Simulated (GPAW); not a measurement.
# Optical response of In2Cu, part 2 of 2

Aim: the dielectric function of In2Cu, and the optical constants that follow from it.

GPAW 26.7.0; DFT, revPBE, plane-wave PAW (GPAW data sets), scalar-relativistic, RPA, optical limit.

So far. Step 2 (Ground state): There are states at the Fermi level within the smearing, so the occupations stay smeared and the carriers get a Drude term.

## (4) Dielectric function, RPA

Local fields let the induced charge screen the field inside the cell, which as a rule lowers ε, most along directions where the density is uneven.

This step: DFT, revPBE, plane-wave PAW (GPAW data sets), scalar-relativistic, RPA, optical limit (GPAW 26.7.0).

df.py

```python
from gpaw.response.df import DielectricFunction

df = DielectricFunction('full.gpw', frequencies={'type': 'nonlinear', 'domega0': 0.03, 'omega2': 8},
                        ecut=50,
                        eta=0.1,
                        nbands=80,
                        rate=0.05,
                        txt='df.txt')
for direction in ['x', 'z']:
    df.get_dielectric_function(xc='RPA', direction=direction, filename=f'df_{direction}.csv')
```

Launch:

```
> OMP_NUM_THREADS=1 python df.py
```

The log of the run:

```text
Using integrator: PointIntegrator
NonLinearFrequencyDescriptor(from 0.000 to 38.575 eV, 430 points)
Nonperiodic BCs:  [False False False]
Using integrator: PointIntegrator
NonLinearFrequencyDescriptor(from 0.000 to 38.575 eV, 430 points)
Nonperiodic BCs:  [False False False]
Using integrator: PointIntegrator

Calculating chi0 body with:
    Ground state adapter containing:
    Number of spins: 1
    Number of kpoints: 512
    Number of irreducible kpoints: 78
    Number of completely occupied states: 34
    Number of partially occupied states: 40

    Linear response parametrization:
    q_c: [0.0, 0.0, 0.0]
    Number of frequency points: 430
    Planewave cutoff: 50.0
    Number of bands: 80
    Number of planewaves: 99
    Broadening (eta): 0.1

Integrating chi0 body.

Symmetries of q_c:
    Direct symmetries (Uq -> q): 8
    Indirect symmetries (TUq -> q): 0
In total 8 allowed symmetries.

78 groups of equivalent kpoints. 84.765625% reduction.

Integral kind: spectral function

Calculating chi0 optical extensions with:
    Ground state adapter containing:
    Number of spins: 1
    Number of kpoints: 512
    Number of irreducible kpoints: 78
    Number of completely occupied states: 34
    Number of partially occupied states: 40

    Linear response parametrization:
    Number of frequency points: 430
    Planewave cutoff: 50.0
    Number of bands: 80
    Number of planewaves: 99
    Broadening (eta): 0.1
Integrating chi0 head and wings.

Symmetries of q_c:
    Direct symmetries (Uq -> q): 8
    Indirect symmetries (TUq -> q): 0
In total 8 allowed symmetries.

78 groups of equivalent kpoints. 84.765625% reduction.

Integral kind: spectral function wings

Calculating drude chi0 with:
    Number of frequency points:430
    Plasma frequency decay rate: 0.05 eV

    Ground state adapter containing:
    Number of spins: 1
    Number of kpoints: 512
    Number of irreducible kpoints: 78
    Number of completely occupied states: 34
    Number of partially occupied states: 40

Symmetries of q_c:
    Direct symmetries (Uq -> q): 8
    Indirect symmetries (TUq -> q): 0
In total 8 allowed symmetries.

78 groups of equivalent kpoints. 84.765625% reduction.

Integral kind: intraband
Plasma frequency:
[[6.45-0.j 0.  -0.j 0.  +0.j]
 [0.  +0.j 6.45-0.j 0.  -0.j]
 [0.  +0.j 0.  -0.j 7.06+0.j]]
```

Wall time 2.2 min (1 thread of Arm Neoverse V2, shared host); peak memory 0.49 GiB.

Read-outs, printed or worked out from the files:

```
centre of weight of the strongest loss peak in the window : 11.54 eV
```

Some rows of df_x.csv (energy; Re and Im without local fields; Re and Im with them):

```text
0.000000, 16876.783303, -0.000000, 16874.779498, -0.000000
0.460735, -154.803529, 162.971511, -156.155759, 162.571187
0.943989, -64.964994, 87.139066, -65.041197, 85.819858
1.451455, -40.767540, 38.774300, -40.311227, 37.945766
1.984998, -30.508213, 16.022950, -30.374215, 15.915863
2.546682, -17.322307, 10.064889, -16.968032, 9.921330
3.138794, -11.560395, 5.930666, -11.463740, 5.867498
3.763875, -8.812734, 4.659961, -8.702810, 4.770026
4.424758, -6.394814, 2.874026, -6.398858, 2.836681
5.124608, -4.649311, 1.915667, -4.640944, 1.899045
5.866977, -3.439111, 1.362349, -3.445047, 1.346013
6.655862, -2.491565, 0.916823, -2.484897, 0.899902
7.495775, -1.740952, 0.779973, -1.736903, 0.753730
8.391833, -1.249316, 0.488320, -1.239621, 0.476042
9.349861, -0.724175, 0.340499, -0.724771, 0.324885
10.376517, -0.325797, 0.277022, -0.324115, 0.262178
11.479449, -0.003195, 0.224813, -0.011174, 0.216731
12.667487, 0.270243, 0.232175, 0.253475, 0.215711
13.950874, 0.522988, 0.267947, 0.493743, 0.242795
```

The Im ε has structure finer than the step of the table below, so its rows give means over 1 eV, whole bins alone (the curve runs from 0.305 to 15.0 eV). Peaks (eV: height): E ∥ x 0.8: 125.

Sum at mesh points, not converged in k. Im ε against photon energy; means over each step:

| photon energy (eV) | E ∥ x | E ∥ z |
| --- | --- | --- |
| 1 | 79.9 | 97.3 |
| 2 | 18.9 | 15.1 |
| 3 | 6.70 | 5.61 |
| 4 | 3.83 | 3.06 |
| 5 | 2.08 | 1.80 |
| 6 | 1.31 | 1.24 |
| 7 | 0.845 | 0.883 |
| 8 | 0.602 | 0.564 |
| 9 | 0.375 | 0.370 |
| 10 | 0.283 | 0.308 |
| 11 | 0.239 | 0.246 |
| 12 | 0.218 | 0.248 |
| 13 | 0.216 | 0.247 |
| 14 | 0.242 | 0.244 |

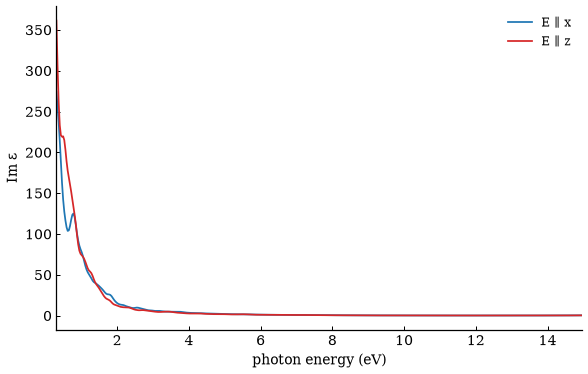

Im ε against photon energy.

Values under 1 per cm are given as 1; sum at mesh points, not converged in k. Absorption coefficient against photon energy:

```
photon energy (eV)  E ∥ x (1/cm)  E ∥ z (1/cm)
              1.01         9.2e5         9.9e5
              1.99         1.1e6         1.2e6
              3.02         1.1e6         1.2e6
              3.98         1.2e6         1.2e6
              4.98         1.1e6         1.2e6
              6.02         1.1e6         1.1e6
              6.99         1.0e6         1.1e6
              8.03         1.0e6         1.0e6
              9.02         8.7e5         8.8e5
             10.03         7.0e5         7.3e5
             11.03         5.0e5         5.4e5
             12.02         3.1e5         3.7e5
             13.00         2.4e5         3.0e5
             14.04         2.3e5         2.3e5
```

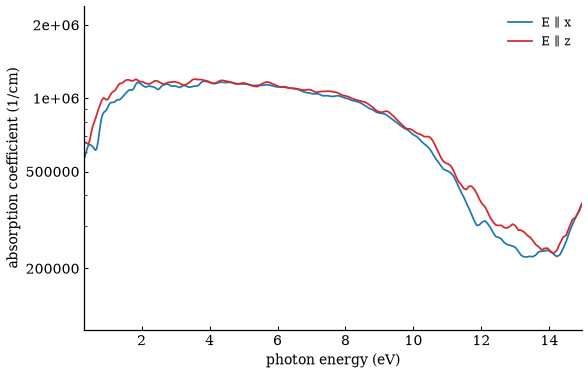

Absorption coefficient against photon energy.

The loss function −Im 1/ε at q → 0 has structure finer than the step of the table below, so its rows give means over 1 eV, whole bins alone (the curve runs from 0.305 to 15.0 eV). Peaks (eV: height): E ∥ x 11.6: 4.72; E ∥ z 11.5: 4.02.

Sum at mesh points, not converged in k. Loss function −Im 1/ε at q → 0 against energy loss; means over each step:

```
energy loss (eV)    E ∥ x    E ∥ z
               1  0.00839  0.00583
               2   0.0159   0.0112
               3   0.0315   0.0249
               4   0.0512   0.0397
               5   0.0733   0.0657
               6    0.106   0.0968
               7    0.164    0.155
               8    0.241    0.209
               9    0.421    0.376
              10     1.06    0.963
              11     3.21     2.76
              12     3.49     3.55
              13     1.51     1.87
              14    0.764    0.915
```

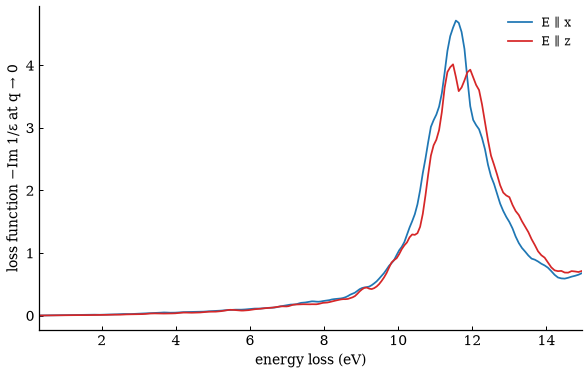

Loss function −Im 1/ε at q → 0 against energy loss.

The Im ε, E ∥ x has structure finer than the step of the table below, so its rows give means over 1 eV, whole bins alone (the curve runs from 0.305 to 15.0 eV). Peaks (eV: height): without local fields 0.8: 127; with local fields 0.8: 125.

Sum at mesh points, not converged in k. Table of Im ε, E ∥ x by photon energy; means over each step:

| photon energy (eV) | without local fields | with local fields |
| --- | --- | --- |
| 1 | 81.1 | 79.9 |
| 2 | 19.1 | 18.9 |
| 3 | 6.74 | 6.70 |
| 4 | 3.81 | 3.83 |
| 5 | 2.11 | 2.08 |
| 6 | 1.33 | 1.31 |
| 7 | 0.865 | 0.845 |
| 8 | 0.622 | 0.602 |
| 9 | 0.390 | 0.375 |
| 10 | 0.298 | 0.283 |
| 11 | 0.248 | 0.239 |
| 12 | 0.230 | 0.218 |
| 13 | 0.233 | 0.216 |
| 14 | 0.274 | 0.242 |

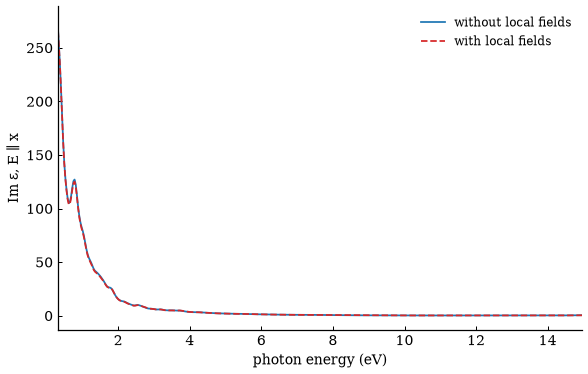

Im ε, E ∥ x, plotted against photon energy.

Sum at mesh points, not converged in k. Reflectivity at normal incidence against photon energy; read off at these points:

| photon energy (eV) | E ∥ x (%) | E ∥ z (%) |
| --- | --- | --- |
| 1 | 84.2 | 87.1 |
| 2 | 85.2 | 88.6 |
| 3 | 80.4 | 84.5 |
| 4 | 77.3 | 82.0 |
| 5 | 74.9 | 77.9 |
| 6 | 72.7 | 76.5 |
| 7 | 70.2 | 71.8 |
| 8 | 68.9 | 71.6 |
| 9 | 65.1 | 66.4 |
| 10 | 57.8 | 56.8 |
| 11 | 38.8 | 42.0 |
| 12 | 16.8 | 22.4 |
| 13 | 7.91 | 9.78 |
| 14 | 3.40 | 4.12 |

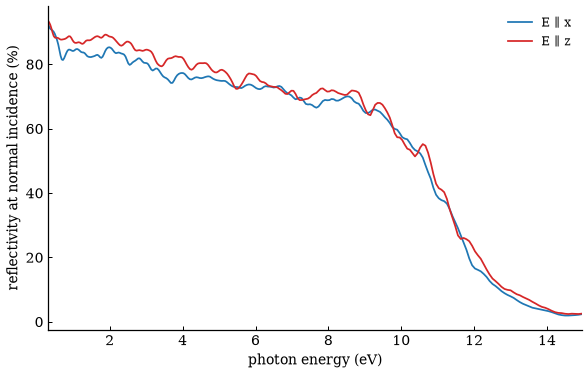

Reflectivity at normal incidence, plotted against photon energy.

From ε follow the optical constants at some laser and lamp lines:

```csv
wavelength (nm),n x,k x,R (%) x,1/α x,n z,k z,R (%) z,1/α z
1550,6.23,9.837,83.3,13 nm,5.38,11.820,88.1,10 nm
800,2.52,6.718,82.5,9.5 nm,1.95,7.561,88.2,8.4 nm
633,1.47,5.799,85.2,8.7 nm,1.10,5.902,88.8,8.5 nm
532,1.12,4.720,83.3,9.0 nm,1.00,4.932,85.8,8.6 nm
405,0.81,3.591,79.9,9.0 nm,0.65,3.740,84.4,8.6 nm
308,0.61,2.843,77.2,8.6 nm,0.47,2.845,81.7,8.6 nm
193,0.31,1.687,73.0,9.1 nm,0.31,1.691,73.2,9.1 nm
```

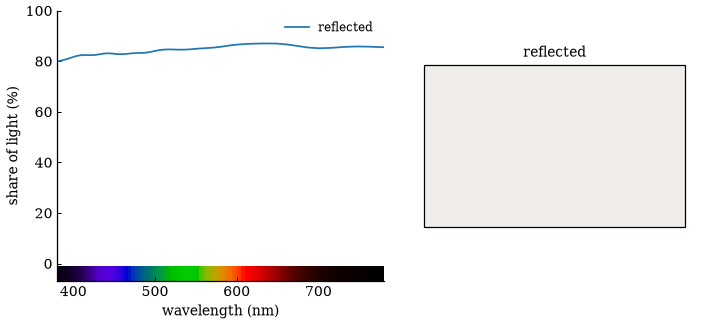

Light reflected across the visible range, with the colour that it makes of daylight (sRGB).

A polished face would reflect 85 % of daylight and look near white (CIE x = 0.316, y = 0.332 under D65).

## (5) Summary of results

```json
{
  "centre of weight of the strongest loss peak in the window, first axis": "11.5 eV"
}
```

In words: At this level (revPBE, RPA) In2Cu is a metal. The mesh is too coarse to trust the carriers' weight, the reflectivity or the colour to better than tens of per cent. A polished face would reflect 85 % of daylight and look near white (CIE x = 0.316, y = 0.332 under D65). The carriers' damping of 0.05 eV is typed, not computed; it shapes the response at the lowest energies. Spin-orbit coupling is left out although heavy atoms are present. In this version of GPAW the matrix elements of the optical limit are incomplete, which can lower ε − 1 by up to a tenth where first-row anions or d states rule, and shift it by more in d metals. GPAW's carrier term has the form −ωp²/(ω + i·rate)², which damps like twice the rate and fails at low energy, so the curves leave the lowest energies out. The sum runs over mesh points 0.19 Å⁻¹ apart with no interpolation, so peaks are partly noise of the mesh, and the Drude plasma energy, a sum over the Fermi surface, isn't converged. Besides steps told in other documents, this task had 1 step that the program refused or didn't finish; those not told in a step above aren't shown.

[Machine, clock and banner lines and Python warnings are left out of the logs.]

[Logs are printed without paths, hosts, clocks, repeated set-up lines and the standing remarks that a program may print on its own settings, such as how far it seeks lower states.]

[Hosts, paths, dates, database ids (printed as entryN), source tags and the programs' standing remarks are cut or masked in the printed files.]
